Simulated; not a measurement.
Single-point calculation of B2O3

The run: single-point calculation of B2O3, SMILES O=BOB=O. Method and program: RKS SPW92/def2-TZVPD.

The geometry was changed on purpose from one at this level: PBE0-D4/def2-TZVP. Figures and captions count atoms from 1; the log counts them from 0 in places.

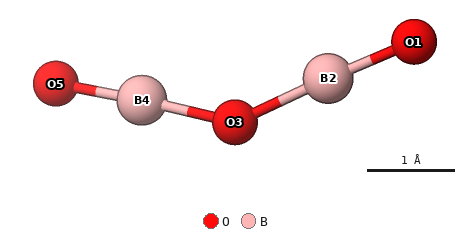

Figure 1. The structure as given in the input (ball-and-stick view, seen at a tilt; atoms are numbered from 1 in the order of the input).

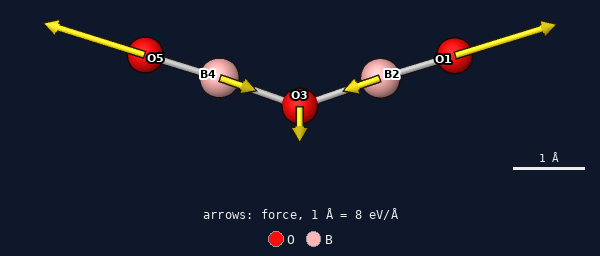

Figure 2. Forces on the atoms as yellow arrows (ball-and-stick view, seen at a tilt; atoms are numbered from 1 in the order of the input). The largest act on O1, O5 (12.35 eV/Å); B2, B4 (4.65 eV/Å); O3 (4.29 eV/Å). The geometry is not a stationary point of this energy.

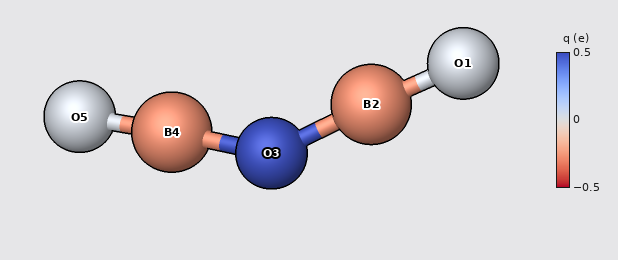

Figure 3. Mulliken charges, as the colour of each atom (ball-and-stick view, seen at a tilt; atoms are numbered from 1 in the order of the input). By element: O +0.03 to +0.48 and B −0.27 e.

The input and output of the run follow.

Input file
```yaml
crystal:
  periodic: [false, false, false]
  atoms:
    - {symbol: O, position_ang: [-0.872646, 0.463003, -1.993526]}
    - {symbol: B, position_ang: [-0.436079, 0.050712, -1.062100]}
    - {symbol: O, position_ang: [0.041545, -0.444863, -0.059342]}
    - {symbol: B, position_ang: [0.445215, -0.148601, 1.049045]}
    - {symbol: O, position_ang: [0.821965, 0.079750, 2.065922]}
basis:
  gaussian: {orbitals: def2-TZVPD}
hamiltonian: {xc: {name: SPW92}}
output: {forces: true}
```

Command:
```bash
dft run in.yaml --threads 4 --pin off --events-out ev --progress --plain --max-ram 10444MiB
```

Log
```
Functional definition: SPW92
  name "SPW92"
  cite "Dirac, Proc. Camb. Phil. Soc. 26, 376 (1930) doi:10.1017/S0305004100016108"
  cite "Slater, Phys. Rev. 81, 385 (1951) doi:10.1103/PhysRev.81.385"
  cite "Perdew & Wang, Phys. Rev. B 45, 13244 (1992) doi:10.1103/PhysRevB.45.13244"
  exchange = slater_x
  correlation = pw_c
882 factors; their error is unknown
mean field evaluation 1: about -7424.4653 eV, gradient 1.0e2 eV
mean field evaluation 2: about -7358.1664 eV, gradient 2.1e2 eV
mean field evaluation 4: about -7440.4967 eV, gradient 1.6e1 eV
mean field evaluation 8: about -7440.8873 eV, gradient 9.0e-2 eV
mean field evaluation 16: about -7440.8873 eV, gradient 1.5e-5 eV
mean field -7440.88733919 eV, -273.4475661006 hartree, gradient 1.3e-5 eV, S^2 0.000000; 0 other end points of the search recorded, 0 dependent functions left out
the calculation of the forces begins
reference -7440.88740139 eV, -273.4475683866 hartree; 17, 17 occupied and 177, 177 virtual orbitals, 882 factors
Total energy: -7440.88740139 eV, -273.4475683866 hartree
Atom 0 at    -0.872646     0.463003    -1.993526 Å, force    -4.864319     4.647272   -10.358584 eV/Å
Atom 1 at    -0.436079     0.050712    -1.062100 Å, force     1.825617    -1.885252     3.836252 eV/Å
Atom 2 at     0.041545    -0.444863    -0.059342 Å, force     0.395873    -4.239106    -0.565471 eV/Å
Atom 3 at     0.445215    -0.148601     1.049045 Å, force    -1.544761    -1.123009    -4.237505 eV/Å
Atom 4 at     0.821965     0.079750     2.065922 Å, force     4.187590     2.600096    11.325308 eV/Å
Dipole moment:     0.023497    -0.251677    -0.033569 e Å
```

Summary

```csv
quantity,value
outcome,converged
total energy,−7440.8874 eV
SCF solution under orbital rotations,stable
largest force (length of the vector),12.351 eV/Å
dipole moment,1.22 D
hardware,"4 threads of Arm Neoverse V2, 23 GiB of memory available, shared host"
wall time,0.75 s (CPU time 2.5 s)
peak memory,0.19 GiB
```
